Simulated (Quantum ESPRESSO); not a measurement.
# Bands by layer and vacuum level of the (311) face of fcc Al (9-atom slab), part 5 of 9

Wanted: the bands by layer, the work function or ionisation potential, and valence spectra of the (311) face of fcc Al (9-atom slab).

Quantum ESPRESSO 7.5; DFT, PBEsol, plane waves, ultrasoft GBRV pseudopotentials, scalar-relativistic.

So far, work function, upper face (eV): step 5 (planar potential and vacuum level) 4.36.

## Step 6: Projected DOS and spectra (continued)

Maxima picked by a test of local sharpness, so broad peaks and shoulders can be missing; peaks within 0.45 eV of a curve's cut are left out. Valence peaks, by row:

```
photon energy (eV)  binding energy (eV)  height (% of the maximum within 13 eV)  main shell  its share (%)
              21.2                 4.39                                    75.3       Al 3s          54.92
              21.2                 2.24                                   88.24       Al 3p          52.34
              21.2                 1.49                                   87.43       Al 3p          54.46
              21.2                 0.54                                     100       Al 3p          52.14
               100                 4.39                                   71.63       Al 3p          57.14
               100                 2.24                                   87.91       Al 3p          64.32
               100                 1.49                                   88.12       Al 3p          66.47
               100                 0.54                                     100       Al 3p          64.76
              1487                 6.34                                    64.5       Al 3s          83.03
              1487                 4.44                                   81.94       Al 3s          82.87
              1487                 2.44                                   88.11       Al 3s          78.68
              1487                 0.54                                     100       Al 3s          78.55
              2150                 6.34                                   65.39       Al 3s          87.31
              2150                 4.44                                   83.02       Al 3s          87.19
              2150                 2.49                                   88.13       Al 3s          83.89
              2150                 0.54                                     100       Al 3s          83.76
              9252                 6.39                                   67.36       Al 3s          96.45
              9252                 4.49                                   85.43       Al 3s          96.42
              9252                 2.49                                   88.18       Al 3s          95.35
              9252                 0.54                                     100       Al 3s          95.32
```

Shapes are the site's partial DOS without matrix elements, which overweights lines from ligand s bands. Intensity against emission energy less the core level's binding energy, zero at the Fermi level; read off at these points; values in % of the unpolarised maximum:

```
emission energy less the core level's binding energy (eV)  Al K-beta  Al K-beta, E along x  Al K-beta, E along y  Al K-beta, E along z  Al L2,3
                                                    -11.0       6.07                  6.22                  6.17                  5.82     13.0
                                                    -10.0       16.5                  17.0                  16.9                  15.7     34.0
                                                     -9.0       28.6                  29.6                  29.3                  26.9     45.6
                                                     -8.0       40.0                  41.8                  41.0                  37.2     54.7
                                                     -7.0       50.2                  52.5                  51.3                  46.8     63.6
                                                     -6.0       58.3                  62.6                  60.1                  52.1     70.0
                                                     -5.0       67.1                  72.2                  69.6                  59.5     82.3
                                                     -4.0       75.7                  83.4                  78.4                  65.3     84.3
                                                     -3.0       89.4                  94.1                  91.3                  82.7     88.3
                                                     -2.0       97.5                  98.7                  96.2                  97.6     87.5
                                                     -1.3       99.2                  92.3                  97.0                   108     88.7
                                                     -1.0       99.9                  88.8                  95.7                   114     94.6
                                                     -0.7       98.6                  85.0                  91.3                   117     99.8
                                                      0.0       60.4                  50.6                  53.7                  70.3     54.3
                                                      1.0       9.32                  8.29                  8.60                  10.2     1.91
```

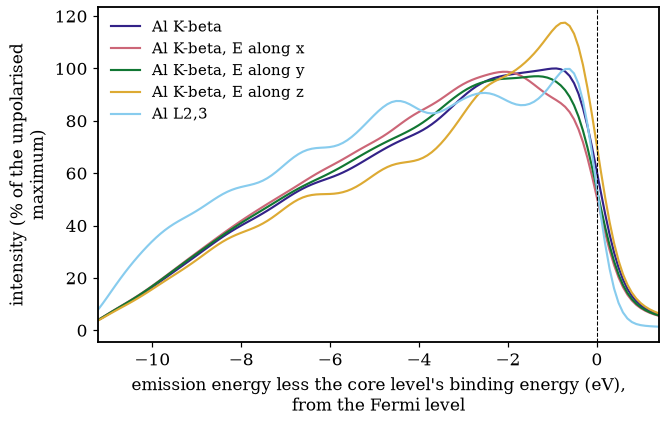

Intensity against emission energy less the core level's binding energy.

The spectra weight each projected shell by its atomic cross section (Dirac–Hartree–Slater) and angular factor, for linear light with the analyser at 54.7° from the polarisation. Broadening, on top of any smearing of the DOS itself: a Gaussian of 0.15 eV and a Lorentzian of 0.2 eV plus 0.08 times the binding energy (full widths), Fermi edge at 300 K. Each atom is damped by exp[−depth/(λ cos θ)], θ = 0° from the normal, λ from the universal curve. Curves are cut 10 eV under the photon energy, above any shell that the free atom's threshold puts out of reach, or at the lower edge of the window: 11.2 eV at 21.2 eV, 11.2 eV at 100 eV, 11.2 eV at 1486.7 eV, 11.2 eV at 2150 eV and 11.2 eV at 9251.7 eV. Dipole terms alone, which is rough above 3 keV; no background, satellites or final-state effects.

Share of each shell in the spectrum's area (%), by photon energy:

```
shell  21.2 eV  100 eV  1486.7 eV  2150 eV  9251.7 eV
Al 3s     52.5    40.2       81.4     86.1       96.1
Al 3p     47.5    59.8       18.6     13.9        3.9
```

Cross sections used, in Mb an electron:

```
shell  21.2 eV  100 eV  1486.7 eV  2150 eV  9251.7 eV
Al 3s     0.15   0.053     3.5e-4   1.4e-4     2.9e-6
Al 3p    0.070   0.040     4.0e-5   1.2e-5     5.9e-8
```

At the Fermi level the DOS is 3.86 states/eV a cell, and on the broadened curves Al 3p holds 70 % of the total there.

## Step 7: Bands by layer

The bands are solved at chosen points on the fixed potential, and their plane-wave coefficients give each state's share by layer.

The input, bands.in:

```
&control
  calculation = 'bands'
  prefix = 'pes'
  outdir = './tmp'
  pseudo_dir = './pp'
  verbosity = 'high'
/
&system
  ibrav = 0
  nat = 9
  ntyp = 1
  ecutwfc = 40.0
  ecutrho = 200.0
  occupations = 'smearing'
  nbnd = 23
  smearing = 'fd'
  degauss = 0.00367
/
&electrons
  conv_thr = 9e-09
  mixing_beta = 0.3
  electron_maxstep = 120
  mixing_mode = 'local-TF'
  diago_full_acc = .true.
/
ATOMIC_SPECIES
Al 26.9815 al_pbesol_v1.uspp.F.UPF
CELL_PARAMETERS angstrom
 2.863506460 0.000000000 0.000000000
 -4.295259700 4.748587130 0.000000000
 0.000000000 0.000000000 25.768024610
ATOMIC_POSITIONS crystal
Al 0.637243520 0.758162350 0.687110760
Al 0.454201050 0.302800700 0.644564870
Al 0.272228070 0.848152050 0.593479260
Al 0.090909090 0.393939390 0.547384430
Al 0.909090910 0.939393940 0.500000000
Al 0.727272730 0.484848480 0.452615570
Al 0.545948820 0.030632550 0.406520710
Al 0.363981570 0.575987710 0.355435160
Al 0.180941950 0.120627960 0.312889340
K_POINTS crystal
46
 0.50000000 0.00000000 0.00000000 1
 0.46428571 0.00000000 0.00000000 1
 0.42857143 0.00000000 0.00000000 1
 0.39285714 0.00000000 0.00000000 1
 0.35714286 0.00000000 0.00000000 1
 0.32142857 0.00000000 0.00000000 1
 ! [... 38 more points ...]
 0.40000000 -0.40000000 0.00000000 1
 0.45000000 -0.45000000 0.00000000 1
```

The run is started by

```
> OMP_NUM_THREADS=1 mpirun -n 8 pw.x -nk 8 -in bands.in > bands.out
```

What it wrote:

```text
[banner, memory and clock lines left out]
Program PWSCF v.7.5 starts

          URL

     Atomic positions and unit cell read from directory:
     ./tmp/pes.save/

     Message from routine setup:
     using ibrav=0 with symmetry is DISCOURAGED, use correct ibrav instead

     G-vector sticks info

     bravais-lattice index     =            0
     lattice parameter (alat)  =       5.4112  a.u.
     unit-cell volume          =    2364.5054 (a.u.)^3
     number of atoms/cell      =            9
     number of atomic types    =            1
     number of electrons       =        27.00
     number of Kohn-Sham states=           23
     kinetic-energy cutoff     =      40.0000  Ry
     charge density cutoff     =     200.0000  Ry
     Exchange-correlation= SLA  PW   PSX  PSC
                           (   1   4  10   8   0   0   0)

     celldm(1)=   5.411243  celldm(2)=   0.000000  celldm(3)=   0.000000
     celldm(4)=   0.000000  celldm(5)=   0.000000  celldm(6)=   0.000000

     crystal axes: (cart. coord. in units of alat)
               a(1) = (   1.000000   0.000000   0.000000 )
               a(2) = (  -1.500000   1.658312   0.000000 )
               a(3) = (   0.000000   0.000000   8.998766 )

     reciprocal axes: (cart. coord. in units 2 pi/alat)
               b(1) = (  1.000000  0.904534 -0.000000 )
               b(2) = (  0.000000  0.603023  0.000000 )
               b(3) = (  0.000000 -0.000000  0.111126 )

     PseudoPot. # 1 for Al read from file:
     ./pp/al_pbesol_v1.uspp.F.UPF
     Pseudo is Ultrasoft + core correction, Zval =  3.0
     Generated by new atomic code, or converted to UPF format
     Using radial grid of  893 points,  3 beta functions with:
                l(1) =   0
                l(2) =   1
                l(3) =   2
     Q(r) pseudized with  8 coefficients,  rinner =    0.900   0.900   0.900
                                                       0.900   0.900

     atomic species   valence    mass     pseudopotential
     Al                3.00    26.98150     Al( 1.00)

      2 Sym. Ops. (no inversion) found

                                    s                        frac. trans.

      isym =  1     identity

 cryst.   s( 1) = (     1          0          0      )
                  (     0          1          0      )
                  (     0          0          1      )

 cart.    s( 1) = (  1.0000000  0.0000000  0.0000000 )
                  (  0.0000000  1.0000000  0.0000000 )
                  (  0.0000000  0.0000000  1.0000000 )

      isym =  2     inv. 180 deg rotation - cart. axis [1,0,0]

 cryst.   s( 2) = (    -1          0          0      )
                  (     3          1          0      )
                  (     0          0          1      )

 cart.    s( 2) = ( -1.0000000 -0.0000000  0.0000000 )
                  (  0.0000000  1.0000000  0.0000000 )
                  (  0.0000000  0.0000000  1.0000000 )

   Cartesian axes

     site n.     atom                  positions (alat units)
         1        Al     tau(   1) = (  -0.5000000   1.2572697   6.1831490  )
         2        Al     tau(   2) = (  -0.0000000   0.5021380   5.8002884  )
         3        Al     tau(   3) = (  -1.0000000   1.4065007   5.3405810  )
         4        Al     tau(   4) = (  -0.5000000   0.6532744   4.9257844  )
         5        Al     tau(   5) = (  -0.5000000   1.5578082   4.4993830  )
         6        Al     tau(   6) = (   0.0000000   0.8040301   4.0729816  )
         7        Al     tau(   7) = (   0.5000000   0.0507983   3.6581847  )
         8        Al     tau(   8) = (  -0.5000000   0.9551673   3.1984778  )
         9        Al     tau(   9) = (   0.0000000   0.2000388   2.8156180  )

   Crystallographic axes

     site n.     atom                  positions (cryst. coord.)
         1        Al     tau(   1) = (  0.6372435  0.7581624  0.6871108  )
         2        Al     tau(   2) = (  0.4542011  0.3028007  0.6445649  )
         3        Al     tau(   3) = (  0.2722281  0.8481521  0.5934793  )
         4        Al     tau(   4) = (  0.0909091  0.3939394  0.5473844  )
         5        Al     tau(   5) = (  0.9090909  0.9393939  0.5000000  )
         6        Al     tau(   6) = (  0.7272727  0.4848485  0.4526156  )
         7        Al     tau(   7) = (  0.5459488  0.0306326  0.4065207  )
         8        Al     tau(   8) = (  0.3639816  0.5759877  0.3554352  )
         9        Al     tau(   9) = (  0.1809420  0.1206280  0.3128893  )

     number of k points=    46  Fermi-Dirac smearing, width (Ry)=  0.0037
                       cart. coord. in units 2pi/alat
        k(    1) = (   0.5000000   0.4522671   0.0000000), wk =   0.0434783
        k(    2) = (   0.4642857   0.4199623   0.0000000), wk =   0.0434783
        k(    3) = (   0.4285714   0.3876575   0.0000000), wk =   0.0434783
        k(    4) = (   0.3928571   0.3553527   0.0000000), wk =   0.0434783
        k(    5) = (   0.3571429   0.3230479   0.0000000), wk =   0.0434783
        k(    6) = (   0.3214286   0.2907432   0.0000000), wk =   0.0434783
        k(    7) = (   0.2857143   0.2584384   0.0000000), wk =   0.0434783
        k(    8) = (   0.2500000   0.2261336   0.0000000), wk =   0.0434783
        k(    9) = (   0.2142857   0.1938288   0.0000000), wk =   0.0434783
        k(   10) = (   0.1785714   0.1615240   0.0000000), wk =   0.0434783
        k(   11) = (   0.1428571   0.1292192   0.0000000), wk =   0.0434783
        k(   12) = (   0.1071429   0.0969144   0.0000000), wk =   0.0434783
        k(   13) = (   0.0714286   0.0646096   0.0000000), wk =   0.0434783
        k(   14) = (   0.0357143   0.0323048   0.0000000), wk =   0.0434783
        k(   15) = (   0.0000000   0.0000000   0.0000000), wk =   0.0434783
        k(   16) = (   0.0000000   0.0502519   0.0000000), wk =   0.0434783
[...]
cryst. coord.
[...]
k(   39) = (   0.1000000  -0.1000000   0.0000000), wk =   0.0434783
        k(   40) = (   0.1500000  -0.1500000   0.0000000), wk =   0.0434783
        k(   41) = (   0.2000000  -0.2000000   0.0000000), wk =   0.0434783
        k(   42) = (   0.2500000  -0.2500000   0.0000000), wk =   0.0434783
        k(   43) = (   0.3000000  -0.3000000   0.0000000), wk =   0.0434783
        k(   44) = (   0.3500000  -0.3500000   0.0000000), wk =   0.0434783
        k(   45) = (   0.4000000  -0.4000000   0.0000000), wk =   0.0434783
        k(   46) = (   0.4500000  -0.4500000   0.0000000), wk =   0.0434783

     Dense  grid:   112915 G-vectors     FFT dimensions: (  25,  60, 225)

     Smooth grid:    80763 G-vectors     FFT dimensions: (  24,  50, 200)

     Dynamical RAM for                 wfc:       3.54 MB

     Dynamical RAM for     wfc (w. buffer):       3.54 MB

     Dynamical RAM for           str. fact:       1.72 MB

     Dynamical RAM for           local pot:       0.00 MB

     Dynamical RAM for          nlocal pot:      12.48 MB

     Dynamical RAM for                qrad:       0.32 MB

     Dynamical RAM for          rho,v,vnew:      12.89 MB

     Dynamical RAM for           G-vectors:       7.08 MB

     Dynamical RAM for          h,s,v(r/c):       0.10 MB

     Dynamical RAM for          <psi|beta>:       0.03 MB

     Dynamical RAM for                 psi:       7.09 MB

     Dynamical RAM for                hpsi:       7.09 MB

     Dynamical RAM for                spsi:       7.09 MB

     Dynamical RAM for      wfcinit/wfcrot:       7.10 MB

     Dynamical RAM for           addusdens:      16.37 MB

     The potential is recalculated from file :
     ./tmp/pes.save/charge-density

     negative rho (up, down):  3.231E-04 0.000E+00
     Starting wfcs are   36 randomized atomic wfcs

     Band Structure Calculation
     Davidson diagonalization with overlap

     Computing kpt #:     1  of     6 on this pool

     Computing kpt #:     2  of     6 on this pool

     Computing kpt #:     3  of     6 on this pool

     Computing kpt #:     4  of     6 on this pool

     Computing kpt #:     5  of     6 on this pool

     Computing kpt #:     6  of     6 on this pool

     ethr =  3.33E-11,  avg # of iterations = 55.6

     End of band structure calculation

          k = 0.5000 0.4523 0.0000 ( 10042 PWs)   bands (ev):

    -5.1119  -5.0990  -4.3331  -4.2414  -3.1170  -3.0654  -2.1426  -2.0097
    -1.5147  -1.4652  -1.3690  -0.7743   0.1565   0.2869   0.5449   0.5966
     1.9509   1.9862   2.3994   2.6554   3.7605   3.8446   4.2737

          k = 0.4643 0.4200 0.0000 ( 10032 PWs)   bands (ev):

    -5.5199  -4.7054  -4.6113  -3.7929  -3.5104  -3.0679  -2.6002  -2.2605
    -1.9163  -1.2616  -0.9092  -0.6140   0.1135   0.1382   0.8898   1.1430
     1.4070   2.0380   2.7379   2.9244   3.3504   3.8524   4.2877

          k = 0.4286 0.3877 0.0000 ( 10032 PWs)   bands (ev):

    -5.8545  -5.0419  -4.0521  -4.0353  -3.8662  -3.2500  -3.1510  -2.4233
    -2.0099  -1.7686  -0.7231  -0.3928   0.1716   0.7313   1.1193   1.4857
     1.7305   2.2179   2.4619   3.2921   3.6487   4.1548   4.2236

          k = 0.3929 0.3554 0.0000 ( 10039 PWs)   bands (ev):

    -6.1091  -5.3138  -4.9441  -4.3003  -3.9200  -3.3889  -3.0628  -2.5789
    -2.2502  -1.4621  -1.2933  -0.1754   0.2594   0.6738   1.6021   1.9343
     2.1445   2.4671   2.9838   3.6103   4.0414   4.3355   4.4743

          k = 0.3571 0.3230 0.0000 ( 10051 PWs)   bands (ev):

    -6.2855  -5.8382  -5.4465  -5.0252  -4.2138  -3.8161  -2.6615  -2.5252
    -2.1206  -1.8408  -0.6565  -0.4102  -0.0172   0.9402   1.3256   2.0358
     2.8716   3.2469   3.8705   4.0563   4.1174   4.4290   4.8227

          k = 0.3214 0.2907 0.0000 ( 10065 PWs)   bands (ev):

    -6.6094  -6.3715  -5.7801  -5.5514  -4.5477  -4.3325  -2.8684  -2.6042
    -1.8678  -1.0769  -0.7288  -0.4983   0.1340   0.9039   1.6568   1.7428
     3.4641   3.7786   3.9003   4.2138   4.6625   5.1424   5.4145

          k = 0.2857 0.2584 0.0000 ( 10093 PWs)   bands (ev):

    -7.2970  -6.5272  -6.3165  -5.6293  -5.1554  -4.4086  -3.4474  -2.7067
    -1.3492  -0.9992  -0.5919  -0.1713   0.4672   0.9700   1.4222   2.5212
     3.1754   3.7030   4.2000   4.4571   4.7472   5.1390   5.3535

          k = 0.2500 0.2261 0.0000 ( 10113 PWs)   bands (ev):

    -7.9125  -7.0925  -6.2886  -5.9279  -5.3884  -4.5139  -3.8629  -2.7712
    -1.7905  -0.6977  -0.0348   0.0796   0.7339   1.2369   1.8276   2.7893
     2.9563   3.5394   3.8471   3.9993   4.7332   4.9610   5.1791

          k = 0.2143 0.1938 0.0000 ( 10107 PWs)   bands (ev):

[...]
2.6982   3.2419   3.4633   3.9737   4.6255   4.8653   5.1226

          k = 0.1786 0.1615 0.0000 ( 10123 PWs)   bands (ev):

[...]
2.7708   3.1603   3.3178   4.0811   4.7640   4.8236   5.3204

          k = 0.1429 0.1292 0.0000 ( 10155 PWs)   bands (ev):

[...]
2.9694   3.1080   4.0712   4.1314   4.8494   5.0311   5.2995

          k = 0.1071 0.0969 0.0000 ( 10149 PWs)   bands (ev):

[...]
2.9619   3.1590   4.4648   4.6685   4.8968   5.2222   5.4604

          k = 0.0714 0.0646 0.0000 ( 10160 PWs)   bands (ev):

[...]
2.6819   3.4806   4.0150   4.4954   5.3169   5.4323   5.8184

          k = 0.0357 0.0323 0.0000 ( 10167 PWs)   bands (ev):

[...]
2.4995   3.3427   4.0493   4.3868   5.1377   5.2979   5.4700

          k = 0.0000 0.0000 0.0000 ( 10165 PWs)   bands (ev):

[...]
2.3866   3.1128   4.2984   4.5058   4.7169   5.2657   5.3710

          k = 0.0000 0.0503 0.0000 ( 10158 PWs)   bands (ev):

[...]
2.5472   3.4871   3.8511   4.3853   5.2370   5.3083   5.6375

[...]
k = 0.1000 0.0302 0.0000 ( 10148 PWs)   bands (ev):

[...]
2.6159   3.4384   4.1876   4.5245   5.2022   5.4260   5.4732

          k = 0.1500 0.0452 0.0000 ( 10144 PWs)   bands (ev):

[...]
2.8000   3.6702   3.8849   4.2766   4.5892   4.7948   4.8894

          k = 0.2000 0.0603 0.0000 ( 10144 PWs)   bands (ev):

[...]
2.4974   2.9838   3.3924   3.6407   4.0088   4.0588   4.5188

          k = 0.2500 0.0754 0.0000 ( 10122 PWs)   bands (ev):

[...]
2.0059   2.6015   2.6962   2.9672   3.2427   3.8845   4.0280

          k = 0.3000 0.0905 0.0000 ( 10109 PWs)   bands (ev):

    -8.1849  -7.3501  -6.1181  -4.4551  -3.7095  -2.9648  -2.3500  -1.7081
    -0.7084  -0.3981  -0.1678   0.0015   0.2233   0.9648   1.3864   1.4543
     1.6065   1.9373   2.2754   2.6482   3.0237   3.4905   3.5428

          k = 0.3500 0.1055 0.0000 ( 10085 PWs)   bands (ev):

    -7.5539  -6.7223  -5.4962  -3.8498  -3.4111  -2.6522  -1.9136  -1.7594
    -1.4343  -1.0756  -0.1210   0.0713   0.2980   0.8439   0.9203   1.1781
     1.8139   1.9189   2.0193   2.5640   2.7336   3.2657   3.6579

          k = 0.4000 0.1206 0.0000 ( 10071 PWs)   bands (ev):

    -6.8291  -6.0015  -4.7830  -3.1837  -3.0325  -3.0008  -2.2962  -2.2094
    -1.1977  -1.1133  -1.0567  -0.3318   0.4066   0.4691   0.8371   1.0035
     1.6628   2.0270   2.4238   2.5862   3.0266   3.2838   3.5891

          k = 0.4500 0.1357 0.0000 ( 10030 PWs)   bands (ev):

    -6.0122  -5.1897  -4.1202  -3.9696  -3.3012  -2.6098  -2.3626  -2.0689
    -1.8721  -1.3960  -0.6183  -0.4831  -0.2743  -0.0434   0.8196   1.3718
     1.4763   1.7343   2.5954   3.0381   3.3140   3.5117   3.8533

     XML data file, pseudopotentials, collected wavefunctions

                                        0.00s GPU  (     395 calls)
```

Run time: 29 s. Hardware: 8 MPI ranks of Arm Neoverse V2, shared host; 3.9 min of CPU time.

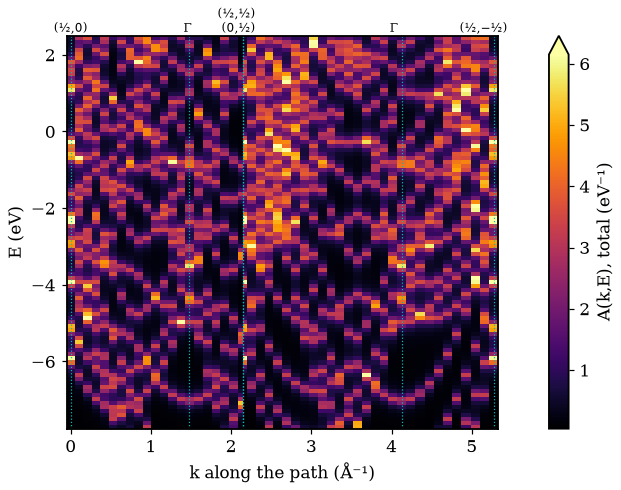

A(k,E), total over k along the path and E. Zero: Fermi level.

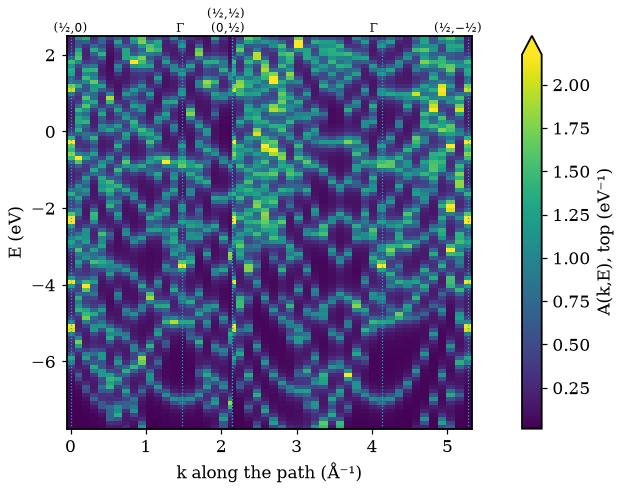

A(k,E), top over k along the path and E. Zero: Fermi level.

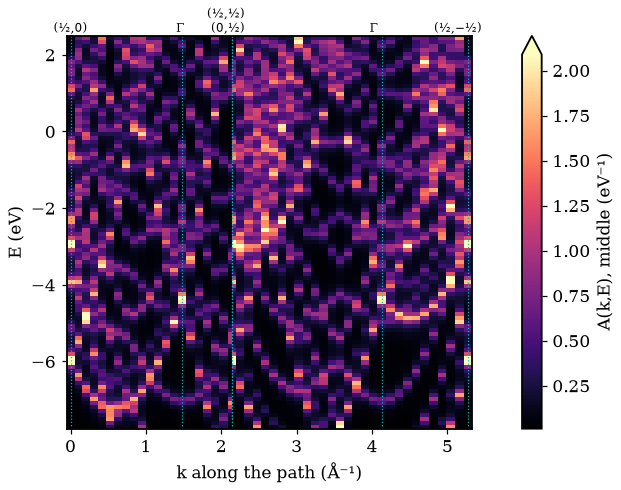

A(k,E), middle over k along the path and E. Zero: Fermi level.

(Continued in part 6 of 9.)

[Logs are printed without paths, hosts, clocks, repeated set-up lines and the standing remarks that a program may print on its own settings, such as how far it seeks lower states.]

[Hosts, paths, dates, database ids (printed as entryN), source tags and the programs' standing remarks are cut or masked in the printed files.]

[Maps of the electrostatic potential energy from the unnamed code leave out the sawtooth potential of an applied field or a dipole correction, so their vacuum need not be flat; work functions include it.]
